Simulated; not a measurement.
# Dielectric function of LiNbO₃

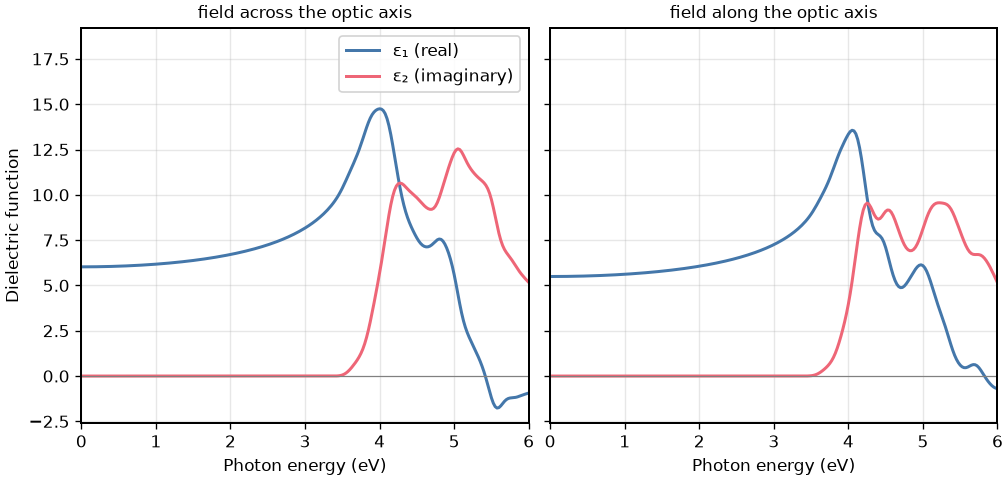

LiNbO₃ (space group R3c, No. 161), with a = 5.152 Å and c = 13.869 Å. The run used PBEsol and spin–orbit coupling, for independent particles, on a mesh of 6 × 6 × 6 k-points with the bands interpolated in between, with Gaussian lines of 0.17 eV full width.

The curve of ε₁ starts from ε∞ = 6.03 with the field across the optic axis, which gives a refractive index of 2.46 for light well below the gap. ε₂ is largest at 5.0 eV, where it reaches 12.5, with a further clear peak at 4.3 eV. ε₁ turns negative at 5.4 eV. With the field along the optic axis, ε₁ starts from 5.49 (an index of 2.34). ε₂ is largest at 5.2 eV (9.56) and almost as large at 4.3 eV. ε₁ turns negative at 5.8 eV. The smallest vertical gap is 3.56 eV; what little ε₂ shows below it comes from the line width.

The attraction between electron and hole is left out; it would move strength to lower energies. Local fields are left out too. PBEsol as a rule gives too small a gap, so direct absorption probably starts at a higher energy in the real crystal.

Unless a measurement is named, the values are calculated.

The run (SCF, optical response and bands, PBEsol, spin-orbit, LiNbO3, 10 atoms, k-mesh 5×5×5, cutoff 420 eV, dense mesh 6×6×6) took 89 s on 16 threads of Arm Neoverse V2, shared host.
